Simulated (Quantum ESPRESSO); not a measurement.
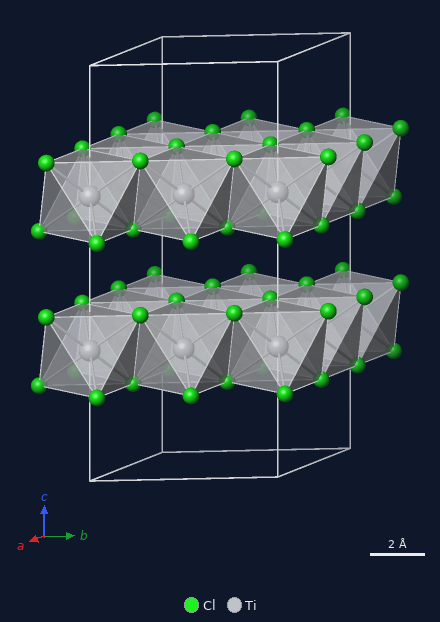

Figure 1. The input geometry (polyhedral view of the 2 × 2 repeat of the cell, with the vacuum cut short, seen slightly off an axis; polyhedra are completed across the faces of the cell). An atom can appear more than once, as a periodic image.

Run report: TiCl2, geometry relaxation (part 1 of 2)

TiCl2 (slab, 6 atoms in the cell), computed with Kohn-Sham DFT of a periodic cell, LDA, GBRV 1.5 LDA, no spin polarisation (Quantum ESPRESSO 7.5).

The structure derives from an entry of the Crystallography Open Database.

**What the program printed**
```
This program is part of the open-source Quantum ESPRESSO suite
     for quantum simulation of materials; please cite
         "P. Giannozzi et al., J. Phys.:Condens. Matter 21 395502 (2009);
         "P. Giannozzi et al., J. Phys.:Condens. Matter 29 465901 (2017);
         "P. Giannozzi et al., J. Chem. Phys. 152 154105 (2020);
          URL
     in publications or presentations arising from this work. More details at

     Message from routine setup:
     using ibrav=0 with symmetry is DISCOURAGED, use correct ibrav instead

     K-points division:     npool     =       2
     Subspace diagonalization in iterative solution of the eigenvalue problem:
     a serial algorithm will be used

     G-vector sticks info
     --------------------
     sticks:   dense  smooth     PW     G-vecs:    dense   smooth      PW
     Sum         637     499    151                84119    60475   10077

     Using Slab Decomposition

     bravais-lattice index     =            0
     lattice parameter (alat)  =       6.7293  a.u.
     unit-cell volume          =    1764.7230 (a.u.)^3
     number of atoms/cell      =            6
     number of atomic types    =            4
     number of electrons       =        52.00
     number of Kohn-Sham states=           36
     kinetic-energy cutoff     =      40.0000  Ry
     charge density cutoff     =     200.0000  Ry
     scf convergence threshold =      1.2E-07
     mixing beta               =       0.3000
     number of iterations used =            8  local-TF  mixing
     energy convergence thresh.=      1.0E-04
     force convergence thresh. =      1.0E-03
     Exchange-correlation=  SLA  PZ   NOGX NOGC
                           (   1   1   0   0   0   0   0)
     nstep                     =           40

     Effective Screening Medium Method
     =================================
     Boundary Conditions: Vacuum-Slab-Vacuum
     total charge in unit cell        =   0.0000
     grid points for fit at edges     =        4

     celldm(1)=   6.729318  celldm(2)=   0.000000  celldm(3)=   0.000000
     celldm(4)=   0.000000  celldm(5)=   0.000000  celldm(6)=   0.000000

     crystal axes: (cart. coord. in units of alat)
               a(1) = (   1.000000   0.000000   0.000000 )
               a(2) = (  -0.500000   0.866025   0.000000 )
               a(3) = (   0.000000   0.000000   6.687023 )

     reciprocal axes: (cart. coord. in units 2 pi/alat)
               b(1) = (  1.000000  0.577350 -0.000000 )
               b(2) = (  0.000000  1.154701  0.000000 )
               b(3) = (  0.000000 -0.000000  0.149543 )

     PseudoPot. # 1 for Cl read from file:
     cl_lda_v1.4.uspp.F.UPF
     Pseudo is Ultrasoft + core correction, Zval =  7.0
     Generated by new atomic code, or converted to UPF format
     Using radial grid of  909 points,  6 beta functions with:
                l(1) =   0
                l(2) =   0
                l(3) =   1
                l(4) =   1
                l(5) =   2
                l(6) =   2
     Q(r) pseudized with  8 coefficients,  rinner =    1.300   1.300   1.300
                                                       1.300   1.300

     PseudoPot. # 2 for Ti read from file:
     ti_lda_v1.4.uspp.F.UPF
     Pseudo is Ultrasoft + core correction, Zval = 12.0
     Generated by new atomic code, or converted to UPF format
     Using radial grid of  851 points,  6 beta functions with:
                l(1) =   0
                l(2) =   0
                l(3) =   1
                l(4) =   1
                l(5) =   2
                l(6) =   2
     Q(r) pseudized with  6 coefficients,  rinner =    1.000   1.000   1.000
                                                       1.000   1.000

     PseudoPot. # 3 for Cl read from file:
     cl_lda_v1.4.uspp.F.UPF
     Pseudo is Ultrasoft + core correction, Zval =  7.0
     Generated by new atomic code, or converted to UPF format
     Using radial grid of  909 points,  6 beta functions with:
                l(1) =   0
                l(2) =   0
                l(3) =   1
                l(4) =   1
                l(5) =   2
                l(6) =   2
     Q(r) pseudized with  8 coefficients,  rinner =    1.300   1.300   1.300
                                                       1.300   1.300

     PseudoPot. # 4 for Ti read from file:
     ti_lda_v1.4.uspp.F.UPF
     Pseudo is Ultrasoft + core correction, Zval = 12.0
     Generated by new atomic code, or converted to UPF format
     Using radial grid of  851 points,  6 beta functions with:
                l(1) =   0
                l(2) =   0
                l(3) =   1
                l(4) =   1
                l(5) =   2
                l(6) =   2
     Q(r) pseudized with  6 coefficients,  rinner =    1.000   1.000   1.000
                                                       1.000   1.000

     atomic species   valence    mass     pseudopotential
     Cl                7.00    35.45000     Cl( 1.00)
     Ti               12.00    47.86700     Ti( 1.00)
     Cl9               7.00    35.45000     Cl( 1.00)
     Ti9              12.00    47.86700     Ti( 1.00)

      6 Sym. Ops. (no inversion) found

   Cartesian axes

     site n.     atom                  positions (alat units)
         1        Cl9    tau(   1) = (   0.5000000   0.2886751  -1.2373626  )
         2        Ti9    tau(   2) = (   0.0000000   0.0000000  -0.8249084  )
         3        Cl9    tau(   3) = (   0.0000000   0.5773503  -0.4124542  )
         4        Cl     tau(   4) = (   0.5000000   0.2886751   0.4124542  )
         5        Ti     tau(   5) = (   0.0000000   0.0000000   0.8249084  )
         6        Cl     tau(   6) = (   0.0000000   0.5773503   1.2373626  )

     number of k points=    12  Gaussian smearing, width (Ry)=  0.0147
                       cart. coord. in units 2pi/alat
        k(    1) = (   0.0000000   0.0000000   0.0000000), wk =   0.0246914
        k(    2) = (   0.0000000   0.1283001   0.0000000), wk =   0.1481481
        k(    3) = (   0.0000000   0.2566001   0.0000000), wk =   0.1481481
        k(    4) = (   0.0000000   0.3849002   0.0000000), wk =   0.1481481
        k(    5) = (   0.0000000   0.5132002   0.0000000), wk =   0.1481481
        k(    6) = (   0.1111111   0.1924501   0.0000000), wk =   0.1481481
        k(    7) = (   0.1111111   0.3207501   0.0000000), wk =   0.2962963
        k(    8) = (   0.1111111   0.4490502   0.0000000), wk =   0.2962963
        k(    9) = (   0.1111111   0.5773503   0.0000000), wk =   0.1481481
        k(   10) = (   0.2222222   0.3849002   0.0000000), wk =   0.1481481
        k(   11) = (   0.2222222   0.5132002   0.0000000), wk =   0.2962963
        k(   12) = (   0.3333333   0.5773503   0.0000000), wk =   0.0493827

     Dense  grid:    84119 G-vectors     FFT dimensions: (  32,  32, 216)

     Smooth grid:    60475 G-vectors     FFT dimensions: (  27,  27, 192)
     Real space treatment of Q(r)

     Check: negative core charge=   -0.000002

     Initializing real-space augmentation for DENSE grid
     Message from routine real_space_q:
     integrated real space q too different from target q
     Largest difference:   0.000480 for atom type # 4

     Initial potential from superposition of free atoms

     starting charge      49.9999, renormalised to      52.0000

     negative rho (up, down):  6.647E-02 0.000E+00
     Starting wfcs are   36 randomized atomic wfcs

     Self-consistent Calculation

     iteration #  1     ecut=    40.00 Ry     beta= 0.30
     Davidson diagonalization with overlap
     ethr =  1.00E-02,  avg # of iterations =  3.1

     negative rho (up, down):  6.201E-02 0.000E+00

     total energy              =    -371.97289878 Ry
     estimated scf accuracy    <       0.75718248 Ry

     iteration #  2     ecut=    40.00 Ry     beta= 0.30
     Davidson diagonalization with overlap
     ethr =  1.46E-03,  avg # of iterations =  7.0

     negative rho (up, down):  5.897E-02 0.000E+00

     total energy              =    -372.22999184 Ry
     estimated scf accuracy    <       0.19140108 Ry

     iteration #  3     ecut=    40.00 Ry     beta= 0.30
     Davidson diagonalization with overlap
     ethr =  3.68E-04,  avg # of iterations =  8.2

     negative rho (up, down):  6.061E-02 0.000E+00

     total energy              =    -372.31635032 Ry
     estimated scf accuracy    <       0.19385809 Ry

     iteration #  4     ecut=    40.00 Ry     beta= 0.30
     Davidson diagonalization with overlap
     ethr =  3.68E-04,  avg # of iterations =  1.1

     negative rho (up, down):  5.511E-02 0.000E+00

     total energy              =    -372.20100940 Ry
     estimated scf accuracy    <       0.27803467 Ry

     iteration #  5     ecut=    40.00 Ry     beta= 0.30
     Davidson diagonalization with overlap
     ethr =  3.68E-04,  avg # of iterations =  2.3

     negative rho (up, down):  5.763E-02 0.000E+00

     total energy              =    -372.23669169 Ry
     estimated scf accuracy    <       0.05337253 Ry

     iteration #  6     ecut=    40.00 Ry     beta= 0.30
     Davidson diagonalization with overlap
     c_bands:  1 eigenvalues not converged
     ethr =  1.03E-04,  avg # of iterations = 10.5

     negative rho (up, down):  5.812E-02 0.000E+00

     total energy              =    -372.24141460 Ry
     estimated scf accuracy    <       0.03939162 Ry

     iteration #  7     ecut=    40.00 Ry     beta= 0.30
     Davidson diagonalization with overlap
     c_bands:  1 eigenvalues not converged
     ethr =  7.58E-05,  avg # of iterations =  4.9

     negative rho (up, down):  5.848E-02 0.000E+00

     total energy              =    -372.24166344 Ry
     estimated scf accuracy    <       0.02855200 Ry

     iteration #  8     ecut=    40.00 Ry     beta= 0.30
     Davidson diagonalization with overlap
     ethr =  5.49E-05,  avg # of iterations =  3.8

     negative rho (up, down):  5.693E-02 0.000E+00

     total energy              =    -372.23799045 Ry
     estimated scf accuracy    <       0.02384767 Ry

     iteration #  9     ecut=    40.00 Ry     beta= 0.30
     Davidson diagonalization with overlap
     ethr =  4.59E-05,  avg # of iterations =  6.9

     negative rho (up, down):  5.537E-02 0.000E+00

     total energy              =    -372.24445495 Ry
     estimated scf accuracy    <       0.00866148 Ry

     iteration # 10     ecut=    40.00 Ry     beta= 0.30
     Davidson diagonalization with overlap
     c_bands:  2 eigenvalues not converged
     c_bands:  2 eigenvalues not converged
     ethr =  1.67E-05,  avg # of iterations = 13.9

     negative rho (up, down):  5.546E-02 0.000E+00

     total energy              =    -372.25095777 Ry
     estimated scf accuracy    <       0.01195464 Ry

[... 112 further cycles ...]
     iteration # 10     ecut=    40.00 Ry     beta= 0.30
     Davidson diagonalization with overlap
     ethr =  1.49E-08,  avg # of iterations =  2.8

     negative rho (up, down):  6.059E-02 0.000E+00

     total energy              =    -372.24671542 Ry
     estimated scf accuracy    <       0.00000373 Ry

     iteration # 11     ecut=    40.00 Ry     beta= 0.30
     Davidson diagonalization with overlap
     ethr =  7.18E-09,  avg # of iterations =  5.7

     negative rho (up, down):  6.060E-02 0.000E+00

     total energy              =    -372.24671474 Ry
     estimated scf accuracy    <       0.00000058 Ry

     iteration # 12     ecut=    40.00 Ry     beta= 0.30
     Davidson diagonalization with overlap
     ethr =  1.11E-09,  avg # of iterations =  6.8

     negative rho (up, down):  6.058E-02 0.000E+00

     total energy              =    -372.24671671 Ry
     estimated scf accuracy    <       0.00000040 Ry

     iteration # 13     ecut=    40.00 Ry     beta= 0.30
     Davidson diagonalization with overlap
     ethr =  7.67E-10,  avg # of iterations =  6.6

     negative rho (up, down):  6.059E-02 0.000E+00

     total energy              =    -372.24671534 Ry
     estimated scf accuracy    <       0.00000055 Ry

     iteration # 14     ecut=    40.00 Ry     beta= 0.30
     Davidson diagonalization with overlap
     ethr =  7.67E-10,  avg # of iterations =  2.8

     negative rho (up, down):  6.060E-02 0.000E+00

     total energy              =    -372.24671409 Ry
     estimated scf accuracy    <       0.00000024 Ry

     iteration # 15     ecut=    40.00 Ry     beta= 0.30
     Davidson diagonalization with overlap
     ethr =  4.58E-10,  avg # of iterations =  7.1

     negative rho (up, down):  6.060E-02 0.000E+00

     total energy              =    -372.24671454 Ry
     estimated scf accuracy    <       0.00000023 Ry

     iteration # 16     ecut=    40.00 Ry     beta= 0.30
     Davidson diagonalization with overlap
     ethr =  4.45E-10,  avg # of iterations =  1.4

     negative rho (up, down):  6.063E-02 0.000E+00

     total energy              =    -372.24670699 Ry
     estimated scf accuracy    <       0.00000030 Ry

     iteration # 17     ecut=    40.00 Ry     beta= 0.30
     Davidson diagonalization with overlap
     ethr =  4.45E-10,  avg # of iterations =  6.1

     negative rho (up, down):  6.062E-02 0.000E+00

     total energy              =    -372.24670988 Ry
     estimated scf accuracy    <       0.00000096 Ry

     iteration # 18     ecut=    40.00 Ry     beta= 0.30
     Davidson diagonalization with overlap
     ethr =  4.45E-10,  avg # of iterations =  5.2

     negative rho (up, down):  6.061E-02 0.000E+00

     total energy              =    -372.24671008 Ry
     estimated scf accuracy    <       0.00000010 Ry

     iteration # 19     ecut=    40.00 Ry     beta= 0.30
     Davidson diagonalization with overlap
     ethr =  1.94E-10,  avg # of iterations =  3.8

     negative rho (up, down):  6.062E-02 0.000E+00

     End of self-consistent calculation

          k = 0.0000 0.0000 0.0000 (  7555 PWs)   bands (ev):

   -61.4343 -61.3870 -38.0047 -38.0047 -37.9980 -37.9862 -37.9862 -37.9433
   -22.1012 -21.8151 -21.3751 -21.2196 -11.4651 -10.9745  -9.8342  -9.8342
    -9.4192  -9.4192  -9.3228  -8.6529  -8.4842  -8.4842  -8.2967  -8.2967
    -4.3443  -4.3443  -4.2652  -4.2652  -4.0747  -3.9144  -2.7960  -2.7960
    -2.5653  -2.5653  -1.8582  -1.3278

          k = 0.0000 0.1283 0.0000 (  7545 PWs)   bands (ev):

   -61.4335 -61.3861 -38.0155 -38.0071 -37.9982 -37.9956 -37.9888 -37.9406
   -22.0213 -21.7421 -21.3595 -21.2028 -11.3532 -10.8954 -10.1560  -9.8196
    -9.7799  -9.4176  -9.0391  -8.9275  -8.7540  -8.6222  -8.5438  -8.4229
    -4.3833  -4.3314  -4.1800  -4.1179  -3.9758  -3.8216  -2.9370  -2.7940
    -2.7784  -2.5806  -1.4091  -0.9548

          k = 0.0000 0.2566 0.0000 (  7516 PWs)   bands (ev):
```

Cost: the LDA relaxation behind this (6 atoms in its input) needed 8.4 min on 2 MPI ranks of Intel Xeon Platinum 8124M (Skylake/Cascade Lake). Command: `OMP_NUM_THREADS=1 mpirun -n 2 pw.x -nk 2 -in pw.in > pw.out`. The host was shared, so the time is rough.
